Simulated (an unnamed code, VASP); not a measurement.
## Cross-check of CdO (Monteponite) between VASP and the unnamed code

Wanted: the spread between two codes on one cell, functional and k mesh.

Main program and level: unnamed code; plane waves, with VASP 6.6.1 beside it; relaxation of cell and atoms at PBEsol.

### Step 1. Set-up

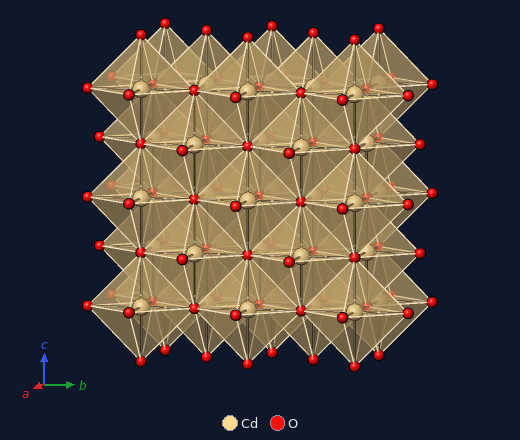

The starting structure, seen slightly off an axis (cadmium orange, oxygen red). 1×2×2 cells are drawn. This picture shows the conventional cell, with its axes. Some periodic images of atoms are drawn too.

### Step 2. The unnamed code: relaxation of cell and atoms, PBEsol

The unnamed code runs on its default PAW (the set named soft_2) files.

The relaxed volume is the usual yardstick between codes: its relative difference is about their pressure difference at one cell divided by the bulk modulus.

input.yaml

```yaml
crystal:
  lattice:
    - [0.0, 2.3631978041, 2.3631978041]
    - [2.3631978041, 0.0, 2.3631978041]
    - [2.3631978041, 2.3631978041, 0.0]
  atoms:
    - { symbol: Cd, position: [0.0, 0.0, 0.0] }
    - { symbol: O, position: [0.5, 0.5, 0.5] }
hamiltonian:
  xc: pbesol
  pseudopotentials: { kind: paw }
kpoints:
  mp_grid: { grid: [12, 12, 12] }
scf:
  occupations: { method: gaussian, width: 0.05 }
relax:
  f_tol: 0.01
  max_steps: 60
  cell: { stress_tol: 0.05 }
output:
  forces: true
  stress: true
```

Launch:

```bash
$ dft run input.yaml --threads 4 --pin off --max-ram 9216MiB --backend cpu --events-out ev --progress --plain --runs-dir out
```

Numbers of over 12 decimals in the logs are rounded to 6 here.

Log:

```text
Engine: dft, aarch64-unknown-linux-gnu
Pseudopotentials: kind: paw
Pseudopotential: Cd, paw, valence charge 20, recommended cutoff 420 eV (normal), Cd.paw
Pseudopotential: O, paw, valence charge 6, recommended cutoff 420 eV (normal), O.paw
Functional definition: PBEsol
  exchange = pbesol_x
  correlation = pbesol_c
Crystal: 2 atoms, lattice volume = 26.396 Å³
Basis set: ecut = 420 eV, 531 PW (Γ), exchange–correlation on 48×48×48 points (8 copies of the dense FFT grid, shifted against one another)
Bands: 17, of which v1, the nominal top of the filled ones, is band 13 counted from 1 (12 counted from 0)
Symmetry: 48 space group operations
Space group: Fm-3m (ITA 225), of the structure as read, at distance tolerance 3.0e-5 Å
k-points: 72 of 1728
Non-local potential: Cd, projectors of the file, l = 0: 3, l = 1: 2, l = 2: 2, l = 3: 1
Non-local potential: O, projectors of the file, l = 0: 2, l = 1: 2, l = 2: 1
PAW form: soft (Blöchl's): semilocal exchange-correlation on the pseudo side does not see the compensation charge
PAW frozen core: Cd, regenerated for the run's functional, and the local potential with it (the file was generated under x = pbe(κ = 0.804, μ = 0.219515), c = pbe(β = 0.066725))
PAW frozen core: O, regenerated for the run's functional, and the local potential with it (the file was generated under x = pbe(κ = 0.804, μ = 0.219515), c = pbe(β = 0.066725))
PAW one-centre angular grid: Cd, 590 points (default); XC on 64 Gauss nodes
PAW one-centre angular grid: O, 110 points (default); XC on 64 Gauss nodes
Initial density: superposition of atomic densities (neutral atoms: chi_scale 0, normalization atom), corrected by the library's trained network
Initial wavefunctions: pseudopotential atomic-orbital guess
Functional: x = pbesol(κ = 0.804, μ = 0.123457), c = pbesol(β = 0.046)
SCF iter   1: F=—  HF=-8744.493561 eV  |F-HF|=—  |Δ(HF+E_count)|=         —  Δρ=1.63e-2  dr2=5.99e-2  ethr=1.77e-3  ⟨swp⟩=5.1  Hψ=5480  notcnv=0
preconditioner: auto → none  [insulator: Δε(μ)=0.181 eV  Ē_g=15.105 eV  σ=0.050 eV  W_gap=0.92  n_scr=14 (ndim 8)  ℏωp=30.7 eV  f_vac=0.002  D(μ)=0.07/eV (n_scr^D=0)  ε∞_Penn≈5.1]
SCF iter   2: F=—  HF=-8744.480408 eV  |F-HF|=—  |Δ(HF+E_count)|=   1.32e-2  Δρ=5.57e-3  dr2=8.82e-3  ethr=2.30e-4  ⟨swp⟩=2.0  Hψ=2083  notcnv=0
SCF iter   3: F=—  HF=-8744.478469 eV  |F-HF|=—  |Δ(HF+E_count)|=   1.94e-3  Δρ=1.47e-3  dr2=3.54e-4  ethr=3.39e-5  ⟨swp⟩=2.1  Hψ=1651  notcnv=0
SCF iter   4: F=—  HF=-8744.478354 eV  |F-HF|=—  |Δ(HF+E_count)|=   1.15e-4  Δρ=3.98e-4  dr2=2.12e-5  ethr=1.36e-6  ⟨swp⟩=2.7  Hψ=2298  notcnv=0
SCF iter   5: F=—  HF=-8744.478352 eV  |F-HF|=—  |Δ(HF+E_count)|=   1.93e-6  Δρ=2.47e-5  dr2=6.84e-8  ethr=8.14e-8  ⟨swp⟩=2.1  Hψ=1858  notcnv=0
SCF iter   6: F=-8744.478353 eV  HF=-8744.478353 eV  |F-HF|=1.89e-9  |Δ(HF+E_count)|=   3.45e-8  Δρ=5.23e-6  dr2=4.49e-9  ethr=2.63e-10  ⟨swp⟩=2.0  Hψ=4311  notcnv=0
SCF 1 converged in 6 iterations: F = -8744.478353 eV  dr2 = 4.49e-9
  greatest PAW one-centre occupation: 1.000 electrons in one spin orbital (limit 2), on the Cd atom at site 0 (counted from 0), in its partial waves of l = 0
relax step   1: F+E_penalty+E_count = -8744.47835251 eV  Δ(F+E_penalty+E_count) = +0.000e0 eV  max|allowed force component| = 6.870e-30 eV/Å  Δτ_max = 0.0000 Å  P = -3.169 GPa  Ω = 26.396 Å³  (6 SCF iters, dr2 threshold 1.00e-7 eV, accepted)
[...]
relax step   2: F+E_penalty+E_count = -8744.48625305 eV  Δ(F+E_penalty+E_count) = -7.901e-3 eV  max|allowed force component| = 3.846e-30 eV/Å  Δτ_max = 0.0000 Å  P = +0.872 GPa  Ω = 25.663 Å³  energy of the carried Pulay correction = +2.415e-3 eV  (6 SCF iters, dr2 threshold 2.00e-7 eV, accepted)
[...]
relax step   3: F+E_penalty+E_count = -8744.48613939 eV  Δ(F+E_penalty+E_count) = +1.137e-4 eV  max|allowed force component| = 2.695e-29 eV/Å  Δτ_max = 0.0000 Å  P = -0.034 GPa  Ω = 25.818 Å³  energy of the carried Pulay correction = +1.899e-3 eV  (6 SCF iters, dr2 threshold 2.00e-7 eV, accepted)
[...]
relax step   4: F+E_penalty+E_count = -8744.48444305 eV  Δ(F+E_penalty+E_count) = +1.696e-3 eV  max|allowed force component| = 2.577e-29 eV/Å  Δτ_max = 0.0000 Å  P = -0.135 GPa  Ω = 25.818 Å³  stress off target by 1.35e-1 GPa  SCF on the basis re-selected at this cell (its energy is not comparable with the rows above)  (6 SCF iters)
[...]
relax step   5: F+E_penalty+E_count = -8744.48452965 eV  Δ(F+E_penalty+E_count) = -8.660e-5 eV  max|allowed force component| = 3.829e-30 eV/Å  Δτ_max = 0.0000 Å  P = -0.003 GPa  Ω = 25.795 Å³  energy of the carried Pulay correction = +7.665e-5 eV  (6 SCF iters, dr2 threshold 4.55e-8 eV, accepted)
[...]
relax step   6: F+E_penalty+E_count = -8744.48452125 eV  Δ(F+E_penalty+E_count) = +8.395e-6 eV  max|allowed force component| = 5.654e-30 eV/Å  Δτ_max = 0.0000 Å  P = -0.005 GPa  Ω = 25.795 Å³  stress off target by 5.00e-3 GPa  SCF on the basis re-selected at this cell (its energy is not comparable with the rows above)  (6 SCF iters)
basis re-selected at this cell: Δ(F+E_penalty+E_count) = +8.395e-6 eV, ΔP = -0.002 GPa vs the last step (what re-selecting the basis moved, of the pressure what is left beyond the Pulay correction that the steps carried, after the strain that the cell walked since its last selection, with what the two solves' SCF thresholds leave and, on support functions, any second-order correction that the steps lacked; it is no m [...]
SCF converged after 6 iterations
Free energy (F): -8744.484521 eV
Harris-Foulkes:  -8744.484521 eV  (|F-HF|=1.82e-12)
Internal energy: -8744.484436 eV  (E = F + TS)
E sigma→0 (E₀):  -8744.484479 eV
Entropy (-TS):   -0.000085 eV (-0.043 meV/atom)
Fermi energy:    12.702687 eV
--- Per-component energies (eV) ---
  E_band       = -352.015183
  E_kinetic    = 678.923691
  E_local      = -3024.489108  (includes V_loc(G=0)·N_el)
  E_nonlocal   = 87.247152
  E_hartree    = 1399.169135
  E_xc         = -247.833078
  E_vxc        = -313.939920  (∫ρ·V_xc dr)
  E_paw        = -4167.828611  (= ΣΔE_a)
  E_vpaw       = -578.097636  (= ΣTr[D̂ρ^β])
  E_aug_tail   = 0.002369  (compensation charges beyond the density's cutoff)
  E_ewald      = -3470.053233
  E_core_change = 0.377248  (= ΣΔE_core)
  E_smearing   = -0.000085  (= −TS)
  E_closure    = -0.000000  (closes the sum)
  Σ components = -8744.484521   (vs F -8744.484521, Δ=0.00e0)
--- Forces (eV/Å), atoms counted from 1 ---
  atom   1  Cd    -0.00000000     0.00000000     0.00000000
  atom   2  O      0.00000000     0.00000000    -0.00000000
  max |Σ_I F_I| component: 9.73e-30 eV/Å
--- Stress (GPa, compression-positive) ---
       -0.004999       0.000000      -0.000000
        0.000000      -0.004999       0.000000
       -0.000000       0.000000      -0.004999
  P = ⅓ Tr σ = -0.0050 GPa (-0.050 kbar)
--- Relaxed structure (4 steps of the walk, 4 accepted, 2 SCFs on fresh bases) ---
  F+E_penalty+E_count = -8744.48452125 eV   max|allowed force component| = 5.654e-30 eV/Å   (the final SCF, on the basis selected at the relaxed cell)
  cell:  # Å, volume = 25.7947 Å³
    - [0, 2.345131, 2.345131]
    - [2.345131, 0, 2.345131]
    - [2.345131, 2.345131, 0]
  atoms:
    - { symbol: Cd, position: [0, 0, 0] }
    - { symbol: O, position: [0.5, 0.5, 0.5] }
```

Elapsed: 3.2 s, on 4 threads of Arm Neoverse V1, shared host; peak memory 0.32 GiB; 11 s of CPU time.

### Step 3. VASP: relaxation of cell and atoms, PBEsol

The same cell, functional, mesh and smearing now go to VASP, with its own data sets and cutoff.

Lines of VASP's logs that name or quote its potential files are left out.

INCAR

```
SYSTEM = CdO
PREC = Accurate
ENCUT = 560
EDIFF = 1E-07
NELM = 100
ISMEAR = 0
SIGMA = 0.05
LREAL = .FALSE.
ALGO = Normal
GGA = PS
NBANDS = 15
LORBIT = 11
LWAVE = .FALSE.
LCHARG = .FALSE.
KPAR = 4
IBRION = 2
NSW = 50
ISIF = 3
EDIFFG = -0.002
```

POSCAR

```
CdO
1.0
    0.0000000000      2.3631978041      2.3631978041
    2.3631978041      0.0000000000      2.3631978041
    2.3631978041      2.3631978041      0.0000000000
Cd O
1 1
Direct
    0.0000000000      0.0000000000      0.0000000000
    0.5000000000      0.5000000000      0.5000000000
```

KPOINTS

```
Automatic mesh
0
Gamma
12 12 12
0 0 0
```

The projector-augmented-wave data sets are Cd and O (PBE family, release 64).

Launch:

```bash
$ mpirun -np 4 vasp_std
```

Log:

```text
[banner, memory and clock lines left out]
running    4 mpi-ranks, on    1 nodes
 distrk:  each k-point on    1 cores,    4 groups
 distr:  one band on    1 cores,    1 groups

 POSCAR found type information on POSCAR CdO
 POSCAR found :  2 types and       2 ions
|                                                                             |
|               ----> ADVICE to this user running VASP <----                  |
|                                                                             |
|     You enforced a specific xc type in the INCAR file but a different       |
|     [... a line on the potential file left out ...]
|     I HOPE YOU KNOW WHAT YOU ARE DOING!                                     |
|                                                                             |

 LDA part: xc-table for (Slater+PW92), standard interpolation
 POSCAR, INCAR and KPOINTS ok, starting setup
 FFT: planning ... GRIDC
 FFT: planning ... GRID_SOFT
 FFT: planning ... GRID
 WAVECAR not read
 entering main loop
       N       E                     dE             d eps       ncg     rms          rms(c)
DAV:   1     0.121191421225E+03    0.12119E+03   -0.10976E+04  2272   0.130E+03
DAV:   2    -0.620553458551E+01   -0.12740E+03   -0.11637E+03  2377   0.307E+02
DAV:   3    -0.100676646012E+02   -0.38621E+01   -0.38539E+01  2580   0.594E+01
DAV:   4    -0.100778189391E+02   -0.10154E-01   -0.10154E-01  2629   0.298E+00
DAV:   5    -0.100778469911E+02   -0.28052E-04   -0.28052E-04  2699   0.141E-01    0.969E+00
DAV:   6    -0.858199029828E+01    0.14959E+01   -0.45115E+00  2948   0.382E+01    0.880E+00
DAV:   7    -0.852829639218E+01    0.53694E-01   -0.59977E-01  2230   0.781E+00    0.457E+00
DAV:   8    -0.850687022543E+01    0.21426E-01   -0.11182E-01  2272   0.301E+00    0.637E-01
DAV:   9    -0.850316676863E+01    0.37035E-02   -0.75749E-03  2440   0.889E-01    0.137E-01
DAV:  10    -0.850312437378E+01    0.42395E-04   -0.11751E-03  2293   0.334E-01    0.525E-02
DAV:  11    -0.850314927255E+01   -0.24899E-04   -0.38162E-05  2657   0.637E-02    0.124E-02
DAV:  12    -0.850314744487E+01    0.18277E-05   -0.45455E-06  2725   0.286E-02    0.350E-03
DAV:  13    -0.850314733672E+01    0.10815E-06   -0.26129E-07  2391   0.594E-03    0.113E-03
DAV:  14    -0.850314728254E+01    0.54182E-07   -0.66662E-08  1360   0.248E-03
   1 F= -.85031473E+01 E0= -.85031040E+01  d E =-.850315E+01
 curvature:   0.00 expect dE= 0.000E+00 dE for cont linesearch  0.000E+00
 trial: gam= 0.00000 g(F)=  0.481E-59 g(S)=  0.649E-02 ort = 0.000E+00 (trialstep = 0.100E+01)
 search vector abs. value=  0.649E-02
 bond charge predicted
       N       E                     dE             d eps       ncg     rms          rms(c)
DAV:   1    -0.858658778285E+01   -0.83440E-01   -0.15219E+00  2265   0.168E+01    0.200E+00
DAV:   2    -0.851191942051E+01    0.74668E-01   -0.17047E-01  2279   0.552E+00    0.616E-01
DAV:   3    -0.850520648879E+01    0.67129E-02   -0.13931E-02  2489   0.229E+00    0.641E-01
DAV:   4    -0.850446843342E+01    0.73806E-03   -0.14922E-03  2335   0.387E-01    0.379E-01
DAV:   5    -0.850421199386E+01    0.25644E-03   -0.18406E-04  2286   0.153E-01    0.256E-02
DAV:   6    -0.850421567061E+01   -0.36768E-05   -0.20831E-05  2454   0.490E-02    0.153E-02
DAV:   7    -0.850421545926E+01    0.21135E-06   -0.13099E-06  2328   0.126E-02    0.392E-03
DAV:   8    -0.850421565912E+01   -0.19986E-06   -0.99159E-08  1731   0.354E-03    0.122E-03
DAV:   9    -0.850421565624E+01    0.28861E-08   -0.58945E-09  1178   0.746E-04
   2 F= -.85042157E+01 E0= -.85041728E+01  d E =-.106837E-02
 trial-energy change:   -0.001068  1 .order   -0.000997   -0.006486    0.004492
 step:   0.6002(harm=  0.5908)  dis= 0.00000  next Energy=    -8.505109 (dE=-0.196E-02)
 bond charge predicted
       N       E                     dE             d eps       ncg     rms          rms(c)
DAV:   1    -0.851819284169E+01   -0.13977E-01   -0.24463E-01  2265   0.680E+00    0.818E-01
DAV:   2    -0.850642461635E+01    0.11768E-01   -0.27286E-02  2258   0.217E+00    0.264E-01
DAV:   3    -0.850530455092E+01    0.11201E-02   -0.22718E-03  2503   0.905E-01    0.280E-01
DAV:   4    -0.850516789984E+01    0.13665E-03   -0.24316E-04  2328   0.156E-01    0.166E-01
DAV:   5    -0.850511493118E+01    0.52969E-04   -0.28393E-05  2272   0.627E-02    0.142E-02
DAV:   6    -0.850511442003E+01    0.51115E-06   -0.39388E-06  2461   0.215E-02    0.717E-03
DAV:   7    -0.850511446874E+01   -0.48711E-07   -0.26661E-07  2050   0.564E-03
   3 F= -.85051145E+01 E0= -.85050715E+01  d E =-.196719E-02
 curvature:  -0.30 expect dE=-0.669E-09 dE for cont linesearch -0.669E-09
 trial: gam= 0.00000 g(F)=  0.372E-62 g(S)=  0.227E-08 ort =-0.383E-05 (trialstep = 0.920E+00)
 search vector abs. value=  0.237E-08
 reached required accuracy - stopping structural energy minimisation
```

Parts of OUTCAR (step 3):

```text
ion  position               nearest neighbor table
   1  0.000  0.000  0.000-   2 2.36   2 2.36   2 2.36   2 2.36   2 2.36   2 2.36
   2  0.500  0.500  0.500-   1 2.36   1 2.36   1 2.36   1 2.36   1 2.36   1 2.36

  LATTYP: Found a face centered cubic cell.
 ALAT       =     4.7263956082

 Subroutine GETGRP returns: Found 48 space group operations
 (whereof 48 operations were pure point group operations)

The static configuration has the point symmetry O_h .

 Found     72 irreducible k-points:

   k-points           NKPTS =     72   k-points in BZ     NKDIM =     72   number of bands    NBANDS=     15

   dimension x,y,z NGX =    28 NGY =   28 NGZ =   28
   dimension x,y,z NGXF=    56 NGYF=   56 NGZF=   56

   ENCUT  =  560.0 eV  41.16 Ry    6.42 a.u.   6.45  6.45  6.45*2*pi/ulx,y,z

   NELECT =      18.0000    total number of electrons

 k-points in reciprocal lattice and weights: Automatic mesh
   0.00000000  0.00000000  0.00000000       0.001
   0.08333333  0.00000000  0.00000000       0.005
   0.16666667  0.00000000  0.00000000       0.005
   0.25000000  0.00000000  0.00000000       0.005
   0.33333333  0.00000000  0.00000000       0.005
   0.41666667  0.00000000  0.00000000       0.005
   0.50000000  0.00000000  0.00000000       0.002
   0.08333333  0.08333333  0.00000000       0.003
   0.16666667  0.08333333  0.00000000       0.014
[...]
-0.33333333  0.50000000  0.16666667       0.007
  -0.25000000  0.50000000  0.25000000       0.003

 average (electrostatic) potential at core
       1 -37.6188       2 -72.0585

 E-fermi :   1.8924

 k-point     1 :       0.0000    0.0000    0.0000
  band No.  band energies     occupation
    ...
      6      -4.5073      2.00000
      7       0.4974      2.00000
      8       0.4974      2.00000
      9       0.4974      2.00000
     10       1.3018      2.00000
     11      16.6032      0.00000
     12      18.6947      0.00000
     13      18.6947      0.00000
     14      18.6947      0.00000
     15      19.8427      0.00000

 k-point     2 :       0.0833    0.0000    0.0000
  band No.  band energies     occupation
    ...
      5      -4.5585      2.00000
      6      -4.5585      2.00000
      7      -0.2367      2.00000
      8       0.5957      2.00000
      9       0.5957      2.00000
     10       2.1344      0.00000
     11      15.6779      0.00000
     12      18.0806      0.00000
     13      18.0806      0.00000
     14      18.1500      0.00000
    ...

 k-point     3 :       0.1667    0.0000    0.0000
  band No.  band energies     occupation
    ...
      5      -4.5956      2.00000
      6      -4.5956      2.00000
      7      -1.0725      2.00000
      8       0.8550      2.00000
      9       0.8550      2.00000
     10       3.2776      0.00000
     11      13.7868      0.00000
     12      16.8543      0.00000
     13      16.8543      0.00000
     14      18.1100      0.00000
    ...

  Total        0.0001770      0.0001770      0.0001770      0.0000000      0.0000000     -0.0000000
  in kB        0.0108839      0.0108839      0.0108839      0.0000000      0.0000000     -0.0000000
  external PRESSURE =       0.0108839 kB  Pullay stress =       0.0000000 kB

  energy-cutoff  :      560.00
  volume of cell :       26.05
      direct lattice vectors                 reciprocal lattice vectors
    -0.000000000  2.352955279  2.352955279    -0.212498726  0.212498726  0.212498726
     2.352955279 -0.000000000  2.352955279     0.212498726 -0.212498726  0.212498726
     2.352955279  2.352955279 -0.000000000     0.212498726  0.212498726 -0.212498726

 POSITION                                       TOTAL-FORCE (eV/Angst)
 -----------------------------------------------------------------------------------
      0.00000      0.00000      0.00000         0.000000      0.000000     -0.000000
      2.35296      2.35296      2.35296         0.000000      0.000000      0.000000
 -----------------------------------------------------------------------------------
    total drift:                                0.000000      0.000000      0.000000

  FREE ENERGIE OF THE ION-ELECTRON SYSTEM (eV)
  ---------------------------------------------------
  free  energy   TOTEN  =        -8.5051144687 eV

  energy  without entropy=       -8.5050284564  energy(sigma->0) =       -8.50507146

 reached required accuracy - stopping structural energy minimisation

 total charge
# of ion       s       p       d       tot
------------------------------------------
    1        0.339   0.260   9.646  10.245
    2        1.567   3.335   0.000   4.901
--------------------------------------------------
tot          1.905   3.595   9.646  15.146

[... 3 further parts left out ...]
```

CONTCAR:

```
CdO
   1.00000000000000
    -0.0000000000000000    2.3529552791482287    2.3529552791482287
     2.3529552791482287   -0.0000000000000000    2.3529552791482287
     2.3529552791482287    2.3529552791482287   -0.0000000000000000
  Cd              O
     1     1
Direct
     0.0000000000000000    0.0000000000000000    0.0000000000000000
     0.5000000000000000    0.5000000000000000    0.5000000000000000
```

### Step 4. Comparison

Known differences besides the PAW data sets themselves: both relaxations stop at a tolerance, which leaves soft axes loose, and VASP keeps its plane-wave basis; the data sets hold 26 valence electrons in the unnamed code (default PAW (the set named soft_2) files) and 18 in VASP; the cutoff is 420 eV in the unnamed code and 560 eV in VASP; the unnamed code makes its cores anew for this functional, VASP keeps those of its PBE data sets; VASP leaves aspherical gradient terms in its spheres out (LASPH is not set), the unnamed code keeps them; the unnamed code adds a Pulay correction to the stress that steers its cell, VASP none. Total energies have different zeros and are not compared.

Both answers:

```tsv
quantity	unnamed code	VASP	difference
volume (Å³)	25.79	26.05	-0.99 %
edge a after relaxation, in the typed setting (Å)	3.317	3.328	-0.33 %
```

The walks stopped with 0.00 GPa left in the unnamed code and 0.00 GPa in VASP; each walk ends within a tolerance, so the volume difference is uncertain by about these residues over the bulk modulus, most in soft cells.

### Step 5. Results

```json
{
 "difference in volume (relaxation of cell and atoms, PBEsol)": "-0.99 %"
}
```

In words: The difference in volume is -0.99 % (relaxation of cell and atoms, PBEsol), within the 1.2 % picked in this series as the mark of a large difference, as far as the stopping tolerances let one tell. How closely two codes agree says nothing of how well the functional describes the real material.

[Lines on the potential files, build, host, timing and source positions are cut from VASP's logs without a mark.]

[Logs are printed without paths, hosts, clocks, repeated set-up lines and the standing remarks that a program may print on its own settings, such as how far it seeks lower states.]

[Hosts, paths, dates, database ids (printed as entryN), source tags and the programs' standing remarks are cut or masked in the printed files.]
